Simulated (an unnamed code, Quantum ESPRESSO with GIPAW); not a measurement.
# 7Li and 1H NMR of LiHS, calculated

Aim: the magnetic shielding tensor of every site in LiHS and the field gradients at its nuclei.

Main program and level: Quantum ESPRESSO with GIPAW 8.0dev (patched build); DFT, PBE, plane-wave PAW (pslibrary 1.0.0 recipes), scalar-relativistic, GIPAW; a patched development version of the program.

### Step 1. Set-up

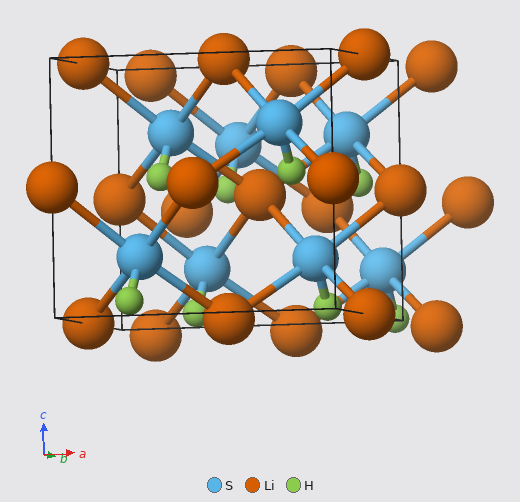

The starting structure, seen from a free direction (sulfur blue, lithium orange, hydrogen green). 1×2×1 cells are drawn. This picture shows the conventional cell, with its axes. Some periodic images of atoms are drawn too.

The cell is an entry of the Crystallography Open Database; it need not be the form that is stable at ambient conditions.

This structure had its hydrogen atoms relaxed beforehand (DFT, PBE-D3(BJ), plane-wave PAW, default files (PAW set soft_2), scalar-relativistic, the unnamed code), starting from the database entry, since shieldings follow bond lengths closely.

### Step 2. Ground state

First the ground state. The response equations take the occupied wavefunctions as exact, so conv_thr is set much tighter than for an energy. No empty states are asked for: the response is solved without them. The D3 switch adds an energy alone and leaves the states untouched. The mesh has a spacing of 0.27 Å⁻¹ at most. The PAW files were made with ld1.x from the pslibrary 1.0.0 recipes, with GIPAW reconstruction switched on.

scf.in reads:

```
&control
  calculation = 'scf'
  prefix = 'x'
  outdir = './tmp/'
  pseudo_dir = './'
/
&system
  ibrav = 0
  nat = 6
  ntyp = 3
  ecutwfc = 55
  ecutrho = 330
  nbnd = 10
  vdw_corr = 'grimme-d3'
  dftd3_version = 4
/
&electrons
  conv_thr = 1.0d-10
  mixing_beta = 0.7
  electron_maxstep = 100
/
ATOMIC_SPECIES
  S 32.060 S.pbe-n-kjpaw_psl.1.0.0-gipaw.UPF
  Li 6.940 Li.pbe-sl-kjpaw_psl.1.0.0-gipaw.UPF
  H 1.008 H.pbe-kjpaw_psl.1.0.0-gipaw.UPF
CELL_PARAMETERS angstrom
  6.15687000 0.00000000 0.00000000
  0.00000000 2.80920500 2.75739000
  0.00000000 -2.80920500 2.75739000
ATOMIC_POSITIONS crystal
  S 0.25000000 0.47534000 0.99876000
  S 0.75000000 0.99876000 0.47534000
  Li 0.00000000 0.50166000 0.50166000
  Li 0.50000000 0.50166000 0.50166000
  H 0.75000000 0.98856173 0.13114877
  H 0.25000000 0.13114877 0.98856173
K_POINTS automatic
  4 6 6 0 0 0
```

Command:

```
$ mpirun -np 2 pw.x -nk 2 -in scf.in > scf.out
```

What it wrote:

```text
using ibrav=0 with symmetry is DISCOURAGED, use correct ibrav instead

     bravais-lattice index     =            0
     lattice parameter (alat)  =      11.6348  a.u.
     unit-cell volume          =     643.6773 (a.u.)^3
     number of atoms/cell      =            6
     number of atomic types    =            3
     number of electrons       =        20.00
     number of Kohn-Sham states=           10
     kinetic-energy cutoff     =      55.0000  Ry
     charge density cutoff     =     330.0000  Ry
     scf convergence threshold =      1.0E-10
     mixing beta               =       0.7000
     number of iterations used =            8  plain     mixing
     Exchange-correlation= SLA-PW-PBX-PBC
                           (   1   4   3   4   0   0   0)
[...]
S                 6.00    32.06000     S ( 1.00)
     Li                3.00     6.94000     Li( 1.00)
     H                 1.00     1.00800     H ( 1.00)

      4 Sym. Ops. (no inversion) found ( 2 have fractional translation)
[...]
DFT-D3 Dispersion Correction (3-body terms):
       Reference C6 values for interpolation:

         atom   Coordination number   C6
         H          0.912             6.05
         H          0.000            15.18
         Li         0.000          2326.89
         Li         0.987           170.64
         S          0.000           268.01
         S          0.995           261.99
         S          1.990           251.62

       Values used:

         atom   Coordination number  R0_AB[au]  C6      C8
         S          4.904            3.128    251.62  12327.25
         S          4.904            3.128    251.62  12327.25
         Li         5.410            3.303    170.64  12899.87
         Li         5.410            3.303    170.64  12899.87
         H          1.043            2.062      6.15     74.31
         H          1.043            2.062      6.15     74.31

         Molecular C6 ( Ry / a.u.^6 ) =      3779.70

     number of k points=    39
[...]
Dense  grid:    65167 G-vectors     FFT dimensions: (  72,  45,  45)

     Smooth grid:    35539 G-vectors     FFT dimensions: (  60,  36,  36)

     Initial potential from superposition of free atoms

     starting charge      19.9907, renormalised to      20.0000
     Starting wfcs are   20 randomized atomic wfcs

     Self-consistent Calculation

     iteration #  1     ecut=    55.00 Ry     beta= 0.70
     Davidson diagonalization with overlap
     ethr =  1.00E-02,  avg # of iterations =  2.0

     Threshold (ethr) on eigenvalues was too large:
     Diagonalizing with lowered threshold

     Davidson diagonalization with overlap
     ethr =  9.82E-04,  avg # of iterations =  1.9

     total energy              =    -165.35489211 Ry
     estimated scf accuracy    <       0.19621550 Ry

     iteration #  2     ecut=    55.00 Ry     beta= 0.70
     Davidson diagonalization with overlap
     ethr =  9.81E-04,  avg # of iterations =  2.5

     total energy              =    -165.40124273 Ry
     estimated scf accuracy    <       0.02724147 Ry

     iteration #  3     ecut=    55.00 Ry     beta= 0.70
[...]
total energy              =    -165.40849413 Ry
     estimated scf accuracy    <       0.00152942 Ry

[...]
total energy              =    -165.40939378 Ry
[...]
iteration # 11     ecut=    55.00 Ry     beta= 0.70
     Davidson diagonalization with overlap
     ethr =  1.11E-12,  avg # of iterations =  8.3

     total energy              =    -165.40939378 Ry
     estimated scf accuracy    <          4.7E-10 Ry

     iteration # 12     ecut=    55.00 Ry     beta= 0.70
     Davidson diagonalization with overlap
     ethr =  1.11E-12,  avg # of iterations =  2.0

     End of self-consistent calculation
     [one-electron energies left out]

!    total energy              =    -165.40939378 Ry
     total all-electron energy =     -1629.611635 Ry
     estimated scf accuracy    <          3.3E-11 Ry

     The total energy is the sum of the following terms:
     one-electron contribution =     -26.02478163 Ry
     hartree contribution      =      16.56489833 Ry
     xc contribution           =     -18.92049335 Ry
     ewald contribution        =     -44.86696815 Ry
     DFT-D3 Dispersion         =      -0.06352320 Ry
     one-center paw contrib.   =     -92.09852578 Ry

     convergence has been achieved in  12 iterations
[...]
JOB DONE.
```

Wall time 38 s (2 MPI ranks of Arm Neoverse V1, shared host); peak memory 0.41 GiB; 76 s of CPU time.

It converged in 12 cycles to an estimated accuracy of 3e-11 Ry, on 39 irreducible k-points.

### Step 3. Shieldings

A uniform field breaks periodicity, so gipaw.x applies it as a wave of small q and takes the limit. It solves for the first-order states, builds the induced current and gets the field at each nucleus by Biot–Savart; the PAW spheres add what the smooth waves miss near the nuclei. pawproj makes the reconstruction use the PAW data sets' own projectors.

nmr.in reads:

```
&inputgipaw
  job = 'nmr'
  prefix = 'x'
  tmp_dir = './tmp/'
  restart_mode = 'from_scratch'
  verbosity = 'low'
  q_gipaw = 0.01
  spline_ps = .true.
  conv_threshold = 1.0d-14
  use_nmr_macroscopic_shape = .true.
  pawproj(1) = .true.
  pawproj(2) = .true.
  pawproj(3) = .true.
/
```

Command:

```
$ mpirun -np 2 gipaw.x -in nmr.in > nmr.out
```

What it wrote:

```text
[banner, memory and clock lines left out]
[a note of our patched build left out]

     Parallelizing q-star over 1 images

     IMPORTANT: XC functional enforced from input :
     Exchange-correlation= PBE
                           (   1   4   3   4   0   0   0)
     Any further DFT definition will be discarded
     Please, verify this is what you really want
[...]
projs nearly linearly dependent: l=0  n1,n2= 1, 2  s=  0.99968852
[...]
alpha_pv=     88.4234 eV

     spline_ps is .false., expect some extrapolation errors

     q-space interpolation up to    66.00 Rydberg

     GIPAW job: nmr
     NMR macroscopic correction: yes
             0.6667          0.0000          0.0000
             0.0000          0.6667          0.0000
             0.0000          0.0000          0.6667
[...]
Computing the magnetic susceptibility     isolve=0    ethr=  0.1000E-13
     Starting from scratch
     k-point #    1 of    39      pool #  1    cpu time:       1.5
[...]
End of magnetic susceptibility calculation

     f-sum rule (1st term):
           -18.6788          0.0000          0.0000
             0.0000        -18.7108          0.0000
             0.0000          0.0000        -18.7116

     f-sum rule (2nd term):
            -0.1870          0.0000         -0.0000
             0.0000         -0.1635          0.0000
             0.0000          0.0000         -0.1623

     f-sum rule (should be   -18.8656):
           -18.8658          0.0000         -0.0000
             0.0000        -18.8742          0.0000
             0.0000          0.0000        -18.8739

[... susceptibilities left out ...]
     Contributions to the NMR chemical shifts: -------------------------------

     Macroscopic shape contribution in ppm:                    8.42
             8.7382         -0.0000         -0.0000
            -0.0000          8.2390          0.0000
            -0.0000         -0.0000          8.2938

     Core contribution in ppm:

     Atom  1  S   pos: (  0.250000 -0.238822  0.660184)  core sigma:         979.79
     Atom  2  S   pos: (  0.750000  0.238822  0.660184)  core sigma:         979.79
     Atom  3  Li  pos: (  0.000000 -0.000000  0.449343)  core sigma:           0.00
     Atom  4  Li  pos: (  0.500000 -0.000000  0.449343)  core sigma:           0.00
     Atom  5  H   pos: (  0.750000  0.391213  0.501469)  core sigma:           0.00
     Atom  6  H   pos: (  0.250000 -0.391213  0.501469)  core sigma:           0.00

     Bare contribution in ppm:

     Atom  1  S   pos: (  0.250000 -0.238822  0.660184)  bare sigma:          49.78
[...]
Atom  2  S   pos: (  0.750000  0.238822  0.660184)  bare sigma:          49.78
[...]
Atom  3  Li  pos: (  0.000000 -0.000000  0.449343)  bare sigma:          10.61
[...]
Atom  4  Li  pos: (  0.500000 -0.000000  0.449343)  bare sigma:          10.61
[...]
Atom  5  H   pos: (  0.750000  0.391213  0.501469)  bare sigma:          23.24
[...]
Atom  6  H   pos: (  0.250000 -0.391213  0.501469)  bare sigma:          23.24
[...]
Diamagnetic contribution in ppm:

     Atom  1  S   pos: (  0.250000 -0.238822  0.660184)  dia sigma:          -5.32
[...]
Atom  2  S   pos: (  0.750000  0.238822  0.660184)  dia sigma:          -5.32
[...]
Atom  3  Li  pos: (  0.000000 -0.000000  0.449343)  dia sigma:          70.62
[...]
Atom  4  Li  pos: (  0.500000 -0.000000  0.449343)  dia sigma:          70.62
[...]
Atom  5  H   pos: (  0.750000  0.391213  0.501469)  dia sigma:           0.98
[...]
Atom  6  H   pos: (  0.250000 -0.391213  0.501469)  dia sigma:           0.98
[...]
Paramagnetic contribution in ppm:

     Atom  1  S   pos: (  0.250000 -0.238822  0.660184)  para sigma:        -418.46
[...]
Atom  2  S   pos: (  0.750000  0.238822  0.660184)  para sigma:        -418.46
[...]
Atom  3  Li  pos: (  0.000000 -0.000000  0.449343)  para sigma:          -2.35
[...]
Atom  4  Li  pos: (  0.500000 -0.000000  0.449343)  para sigma:          -2.35
[...]
Atom  5  H   pos: (  0.750000  0.391213  0.501469)  para sigma:           0.00
[...]
Atom  6  H   pos: (  0.250000 -0.391213  0.501469)  para sigma:           0.00
[...]
Paramagnetic US occ-occ contribution in ppm:

     Atom  1  S   pos: (  0.250000 -0.238822  0.660184)  para_oo sigma:          -0.45
[...]
Atom  2  S   pos: (  0.750000  0.238822  0.660184)  para_oo sigma:          -0.45
[...]
Atom  3  Li  pos: (  0.000000 -0.000000  0.449343)  para_oo sigma:          -0.00
[...]
Atom  4  Li  pos: (  0.500000 -0.000000  0.449343)  para_oo sigma:          -0.00
[...]
Atom  5  H   pos: (  0.750000  0.391213  0.501469)  para_oo sigma:           0.00
[...]
Atom  6  H   pos: (  0.250000 -0.391213  0.501469)  para_oo sigma:           0.00
[...]
Paramagnetic US L_R Q_R contribution in ppm:

     Atom  1  S   pos: (  0.250000 -0.238822  0.660184)  para_lq sigma:         117.80
[...]
Atom  2  S   pos: (  0.750000  0.238822  0.660184)  para_lq sigma:         117.80
[...]
Atom  3  Li  pos: (  0.000000 -0.000000  0.449343)  para_lq sigma:          -0.12
[...]
Atom  4  Li  pos: (  0.500000 -0.000000  0.449343)  para_lq sigma:          -0.12
[...]
Atom  5  H   pos: (  0.750000  0.391213  0.501469)  para_lq sigma:           0.00
[...]
Atom  6  H   pos: (  0.250000 -0.391213  0.501469)  para_lq sigma:           0.00
[...]
Total NMR chemical shifts in ppm: ---------------------------------------
     (adopting the Simpson convention for anisotropy and asymmetry)-----------

     Atom  1  S   pos: (  0.250000 -0.238822  0.660184)  Total sigma:         731.57
           668.8788         -0.0000         -0.0000
             0.0000        757.0634        114.1903
            -0.0000        115.0896        768.7569

     S       1    anisotropy:    219.20    eta:    0.1420
[...]
Atom  2  S   pos: (  0.750000  0.238822  0.660184)  Total sigma:         731.57
[... its tensor is left out ...]
     Atom  3  Li  pos: (  0.000000 -0.000000  0.449343)  Total sigma:          87.17
            89.4145         -1.9305          0.0000
            -0.9621         86.2115         -0.0000
            -0.0000         -0.0000         85.8944

     Li      3    anisotropy:      4.20    eta:    0.0855
[...]
Atom  4  Li  pos: (  0.500000 -0.000000  0.449343)  Total sigma:          87.17
[... its tensor is left out ...]
     Atom  5  H   pos: (  0.750000  0.391213  0.501469)  Total sigma:          32.64
            27.7575          0.0000         -0.0000
             0.0000         34.9414         -8.5867
            -0.0000         -8.7105         35.2322

     H       5    anisotropy:     16.64    eta:    0.1190
[...]
Atom  6  H   pos: (  0.250000 -0.391213  0.501469)  Total sigma:          32.64
[... its tensor is left out ...]
```

The job ended after 8.5 min (2 MPI ranks; peak memory 0.31 GiB; 17 min of CPU time).

(Part 1 of 2 ends here.)

[Banner, clock, file and message-heading lines were taken out of the pw.x and gipaw.x logs.]

[Logs are printed without paths, hosts, clocks, repeated set-up lines and the standing remarks that a program may print on its own settings, such as how far it seeks lower states.]

[Hosts, paths, dates, database ids (printed as entryN), source tags and the programs' standing remarks are cut or masked in the printed files.]

[Where no reference line passes its bar on scatter, no shift is given, so a measured shift of this compound may stand uncompared.]
